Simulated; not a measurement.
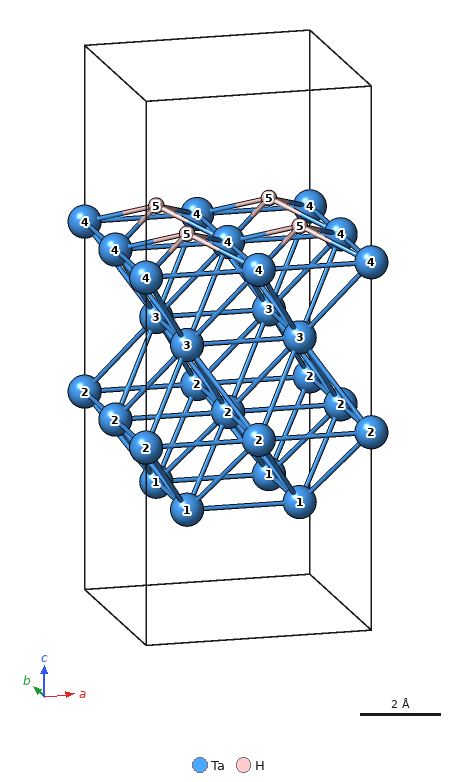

*The structure (ball-and-stick view of the 2 × 2 repeat of the cell, with the vacuum cut short, seen slightly off an axis; atoms are numbered from 1 in the order of the input). An atom can appear more than once, as a periodic image.*

## Single-point calculation of Ta₄H

System: Ta₄H (slab, 5 atoms in the cell).
Method: DFT, PBEsol, plane waves, PAW, no spin polarisation.

The structure derives from an entry of the Crystallography Open Database. Figures and captions count atoms from 1; the log counts them from 0 in places.

The input:
```yaml
crystal:
  lattice:
    - [2.952588334, 0.0, 0.0]
    - [0.0, 2.952588334, 0.0]
    - [0.0, 0.0, 25.2633856992]
  atoms:
    - { symbol: Ta, position: [0.5, 0.5, 0.3364552994] }
    - { symbol: Ta, position: [0.0, 0.0, 0.4190964489] }
    - { symbol: Ta, position: [0.5, 0.5, 0.5067272303] }
    - { symbol: Ta, position: [0.0, 0.0, 0.5948118349] }
    - { symbol: H, position: [0.5, 0.5, 0.6218081448] }
basis:
  ecutwfc: 420
kpoints:
  mp_grid: { grid: [10, 10, 1] }
hamiltonian:
  xc: pbesol
scf:
  occupations: { method: gaussian, width: 0.1 }
  mixing: { preconditioner: ldos }
output:
  forces: true
  eigenvalues: true
efield:
  axis: 3
  dipole_correction: true
  ramp_width: 0.04
```

Launch command:
```bash
dft run input.yaml --threads 2 --pin off --max-ram 5120MiB --backend cpu --events-out ev --progress --plain --runs-dir out
```

What the program printed:
```
Engine: dft, aarch64-unknown-linux-gnu
Pseudopotentials: kind: paw
Pseudopotential: Ta, paw, valence charge 13, recommended cutoff 420 eV (normal), Ta.paw
Pseudopotential: H, paw, valence charge 1, recommended cutoff 420 eV (normal), H.paw
Functional definition: PBEsol
  exchange = pbesol_x
  correlation = pbesol_c
Crystal: 5 atoms, lattice volume = 220.241 Å³
Basis set: ecut = 420 eV, 4193 PW (Γ), exchange–correlation on 40×40×360 points (8 copies of the dense FFT grid, shifted against one another)
Bands: 32, of which v1, the nominal top of the filled ones, is band 27 counted from 1 (26 counted from 0)
Symmetry: 8 space group operations
Space group: P4mm (ITA 99), of the structure as read, at distance tolerance 6.0e-5 Å
k-points: 21 of 100
Non-local potential: Ta, projectors of the file, l = 0: 3, l = 1: 2, l = 2: 2, l = 3: 1
Non-local potential: H, projectors of the file, l = 0: 2, l = 1: 1
PAW form: soft (Blöchl's): semilocal exchange-correlation on the pseudo side does not see the compensation charge
PAW frozen core: Ta, regenerated for the run's functional, and the local potential with it (the file was generated under x = pbe(κ = 0.804, μ = 0.2195149727645171), c = pbe(β = 0.06672455060314922))
PAW one-centre angular grid: Ta, 590 points (default); XC on 64 Gauss nodes
PAW one-centre angular grid: H, 110 points (default); XC on 64 Gauss nodes
Initial density: superposition of atomic densities (neutral atoms: chi_scale 0, normalization atom), corrected by the library's trained network
Initial wavefunctions: pseudopotential atomic-orbital guess
Functional: x = pbesol(κ = 0.804, μ = 0.12345679012345678), c = pbesol(β = 0.046)
SCF iter   1: F=—  HF=-39238.361789 eV  |F-HF|=—  |Δ(HF+E_count)|=         —  Δρ=6.06e-3  dr2=4.18e-1  ethr=1.77e-3  p=0.009 e·Å  D=7.68e-3 V/Å  ΔV_dip=-0.19 eV  dr2_dipole=8.27e-2  V_vac-E_F(+/−)=4.20/4.39 eV  ⟨swp⟩=8.3  Hψ=3261  notcnv=0
efield: sawtooth ramp at fractional position 0.9591 (placed from the atoms, in the widest stretch of the axis that holds none; the zero of the levels goes with the place), width 0.0400; the density the first Hamiltonian is built on has a dipole p = 0.009 e·Å; the dipole correction subtracts the counter field D = 7.68e-3 V/Å, which shifts the + side's vacuum level by -0.19 eV against the − side's; the planar-averaged density in the ramp window peaks in size at 1.2e-5 e/Å³
SCF iter   2: F=—  HF=-39238.345832 eV  |F-HF|=—  |Δ(HF+E_count)|=   1.60e-2  Δρ=1.68e-3  dr2=2.41e-2  ethr=7.89e-4  p=0.025 e·Å  D=2.05e-2 V/Å  ΔV_dip=-0.52 eV  dr2_dipole=6.78e-3  V_vac-E_F(+/−)=4.06/4.58 eV  ⟨swp⟩=2.0  Hψ=1017  notcnv=0  defer=2
SCF iter   3: F=—  HF=-39238.346445 eV  |F-HF|=—  |Δ(HF+E_count)|=   6.13e-4  Δρ=5.85e-4  dr2=3.95e-3  ethr=4.56e-5  p=0.024 e·Å  D=1.94e-2 V/Å  ΔV_dip=-0.49 eV  dr2_dipole=1.25e-5  V_vac-E_F(+/−)=4.04/4.53 eV  ⟨swp⟩=2.1  Hψ=895  notcnv=0  defer=2
SCF iter   4: F=—  HF=-39238.346168 eV  |F-HF|=—  |Δ(HF+E_count)|=   2.76e-4  Δρ=2.10e-4  dr2=3.11e-4  ethr=7.44e-6  p=0.025 e·Å  D=2.08e-2 V/Å  ΔV_dip=-0.53 eV  dr2_dipole=3.92e-5  V_vac-E_F(+/−)=4.03/4.56 eV  ⟨swp⟩=2.1  Hψ=908  notcnv=0  defer=2
SCF iter   5: F=—  HF=-39238.346174 eV  |F-HF|=—  |Δ(HF+E_count)|=   5.23e-6  Δρ=7.30e-5  dr2=7.24e-6  ethr=5.87e-7  p=0.025 e·Å  D=2.07e-2 V/Å  ΔV_dip=-0.52 eV  dr2_dipole=8.38e-10  V_vac-E_F(+/−)=4.03/4.55 eV  ⟨swp⟩=2.4  Hψ=884  notcnv=0  defer=2
SCF iter   6: F=—  HF=-39238.346088 eV  |F-HF|=—  |Δ(HF+E_count)|=   8.59e-5  Δρ=2.67e-5  dr2=1.88e-6  ethr=1.37e-8  p=0.025 e·Å  D=2.07e-2 V/Å  ΔV_dip=-0.52 eV  dr2_dipole=2.69e-7  V_vac-E_F(+/−)=4.03/4.55 eV  ⟨swp⟩=3.1  Hψ=1366  notcnv=0  defer=2
SCF iter   7: F=—  HF=-39238.346089 eV  |F-HF|=—  |Δ(HF+E_count)|=   1.57e-6  Δρ=9.07e-6  dr2=2.85e-7  ethr=3.54e-9  p=0.025 e·Å  D=2.08e-2 V/Å  ΔV_dip=-0.52 eV  dr2_dipole=2.71e-8  V_vac-E_F(+/−)=4.03/4.55 eV  ⟨swp⟩=2.0  Hψ=914  notcnv=0  defer=2
SCF iter   8: F=-39238.346090 eV  HF=-39238.346090 eV  |F-HF|=1.25e-8  |Δ(HF+E_count)|=   2.33e-7  Δρ=3.25e-6  dr2=4.02e-8  ethr=1.89e-10  p=0.025 e·Å  D=2.08e-2 V/Å  ΔV_dip=-0.52 eV  dr2_dipole=7.20e-12  V_vac-E_F(+/−)=4.03/4.55 eV  ⟨swp⟩=9.6  Hψ=3144  notcnv=0
SCF 1 converged in 8 iterations: F = -39238.346090 eV  dr2 = 4.02e-8
  greatest PAW one-centre occupation: 1.000 electrons in one spin orbital (limit 2), on the Ta atom at site 3 (counted from 0), in its partial waves of l = 0
SCF converged after 8 iterations
Free energy (F): -39238.346090 eV
Harris-Foulkes:  -39238.346090 eV  (|F-HF|=1.25e-8)
Internal energy: -39238.309022 eV  (E = F + TS)
E sigma→0 (E₀):  -39238.327556 eV
Entropy (-TS):   -0.037068 eV (-7.414 meV/atom)
Fermi energy:    3.592754 eV
Dipole field:    D = 0.020773 V/Å  (p = 0.025283 e·Å, saw-weighted, corrected)
Work function:   Φ+ = 4.0284 eV   Φ− = 4.5532 eV
Levels:          The Fermi level and band energies are counted from a zero that moves with the ramp; work functions are not
--- Per-component energies (eV) ---
  E_band       = -1228.599762
  E_kinetic    = 1464.730180
  E_local      = -55144.104041  (includes V_loc(G=0)·N_el)
  E_nonlocal   = 68.615403
  E_hartree    = 26828.996067
  E_xc         = -869.983443
  E_vxc        = -817.860556  (∫ρ·V_xc dr)
  E_paw        = -33088.521039  (= ΣΔE_a)
  E_vpaw       = -458.317555  (= ΣTr[D̂ρ^β])
  E_aug_tail   = -0.000417  (compensation charges beyond the density's cutoff)
  E_efield     = 0.000263  (sawtooth field / dipole correction)
  E_vefield    = 0.331143  (∫n·V_field dr)
  E_ewald      = 21501.103419
  E_core_change = 0.854586  (= ΣΔE_core)
  E_smearing   = -0.037068  (= −TS)
  E_closure    = 0.000000  (closes the sum)
  Σ components = -39238.346090   (vs F -39238.346090, Δ=0.00e0)
--- Forces (eV/Å), atoms counted from 1 ---
  atom   1  Ta     0.00000000     0.00000000     0.43973104
  atom   2  Ta     0.00000000     0.00000000    -0.44203481
  atom   3  Ta    -0.00000000     0.00000000     0.00928971
  atom   4  Ta     0.00000000     0.00000000    -0.00834163
  atom   5  H      0.00000000     0.00000000     0.00136259
  max |Σ_I F_I| component: 6.90e-6 eV/Å
--- Band table (eV; the first three rows and the last of 21) ---
  k-point 0: bands = ["-64.4282", "-64.3976", "-64.0724", "-63.9798", "-31.1297", "-31.0325", "-30.6366", "-30.6366", "-30.6197", "-30.5848", "-30.5848", "-30.2848", "-30.2848", "-30.2669", "-30.1291", "-30.1291", "-5.0951", "-3.6872", "-1.9084", "-0.8999", "0.4624", "1.0064", "2.0928", "2.3328", "3.0957", "3.1300", "3.9524", "4.4465", "4.4465", "4.9625", "5.3298", "5.3298"]
  k-point 1: bands = ["-64.4248", "-64.3941", "-64.0690", "-63.9772", "-31.1155", "-31.0269", "-30.7197", "-30.6794", "-30.6304", "-30.5769", "-30.5703", "-30.3579", "-30.2799", "-30.2482", "-30.1804", "-30.1279", "-4.8510", "-3.4453", "-1.6999", "-0.6709", "0.6432", "1.1547", "2.1592", "2.3399", "2.9769", "3.2726", "3.7530", "4.3632", "4.5196", "4.6216", "5.1634", "5.2879"]
  k-point 2: bands = ["-64.4160", "-64.3849", "-64.0600", "-63.9705", "-31.0860", "-31.0146", "-30.8819", "-30.8366", "-30.6142", "-30.5949", "-30.5561", "-30.4830", "-30.3045", "-30.2668", "-30.2475", "-30.1252", "-4.1691", "-2.7915", "-1.2208", "-0.1644", "1.1577", "1.4388", "2.0564", "2.5813", "2.7593", "3.3579", "3.5428", "3.9801", "4.5096", "4.6773", "5.0534", "5.1004"]
  k-point 20: bands = ["-64.3595", "-64.3279", "-64.0027", "-63.9199", "-31.1836", "-31.1836", "-31.1475", "-31.1475", "-30.8482", "-30.8260", "-30.8054", "-30.8054", "-30.5952", "-30.5952", "-30.4629", "-30.3999", "-2.9653", "-0.3243", "-0.2625", "0.5258", "0.6084", "0.6084", "1.6914", "1.6914", "3.6151", "3.6151", "5.1004", "5.5730", "5.9541", "5.9541", "6.6304", "7.3276"]
```

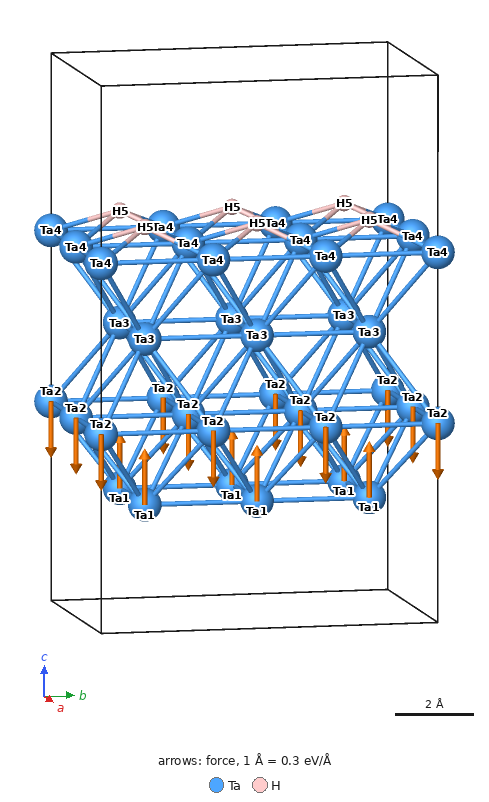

*Forces on the atoms as orange arrows (ball-and-stick view of the 2 × 3 repeat of the cell, with the vacuum cut short, seen slightly off an axis; atoms are numbered from 1 in the order of the input); the smallest are left out.*

The largest act on Ta1, Ta2 (0.44 eV/Å). The geometry is not a stationary point of this energy.

Summary:

```tsv
quantity	value
outcome	converged
electrons treated	53
free energy	−39238.3461 eV
Fermi energy	3.593 eV
gap on the k-point mesh	none (metallic)
largest force (length of the vector)	0.442 eV/Å
hardware	2 threads of Arm Neoverse V2, 24 GiB of memory available, shared host
wall time	4.2 s (CPU time 8.2 s)
peak memory	0.43 GiB
```

Notes:

Settings chosen away from the usual ones: scf.mixing.preconditioner set to ldos. Spin–orbit coupling is left out, which matters for Ta.
